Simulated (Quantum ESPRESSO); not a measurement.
# Vibrational spectrum of crystalline Pb

Pb, cubic, space group Fm3̄m (No. 225), with a = 4.878 Å. The plot shows phonons computed with LDA in Quantum ESPRESSO by linear response on a 4 × 4 × 4 mesh of wavevectors (a plane-wave cutoff of 762 eV and 16 × 16 × 16 k-points).

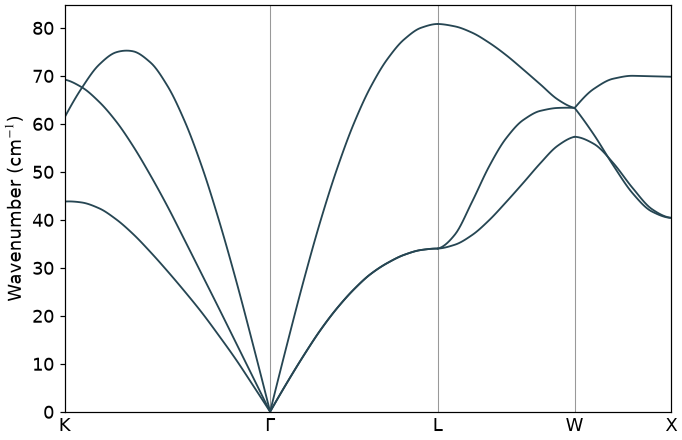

## Read from the plot

1. How many atoms does the primitive cell hold, judging by the number of branches?
2. Which of the acoustic branches coincide along a line from Γ?
3. What is the highest frequency on the path, in cm⁻¹ and in THz?
4. What do the slopes of the acoustic branches at Γ tell?

## Answers

1. One: there are 3 branches, three for each atom.
2. Along Γ–L, for example, the two lowest branches coincide: they are the transverse acoustic pair, which reaches 34.0 cm⁻¹ at L.
3. 80.8 cm⁻¹, which is 2.42 THz.
4. Next to Γ, towards K, the slopes of the three acoustic branches are 0.9, 1.2 and 2.3 km/s; these are the speeds of sound in that direction.

Measured cost of this study's runs, whether or not they are used above (LDA, Pb, 1 atom, cutoff 761.9 eV), all on 8 MPI ranks of Arm Neoverse N1, shared host:

| program | run | k-mesh | q-mesh | wall time |
| --- | --- | --- | --- | --- |
| Quantum ESPRESSO's pw.x | SCF | 16×16×16 | – | 6.3 s |
| Quantum ESPRESSO's ph.x | phonons by linear response | 16×16×16 | 4×4×4 | 28 min |
| Quantum ESPRESSO's epw.x | Wannier functions and couplings on the coarse meshes | 12×12×12 | 4×4×4 | 15 min |

Each time is that of one step. Some steps read the files of earlier runs, which need not all be listed here.

[This study's Quantum ESPRESSO runs used version 7.5.]
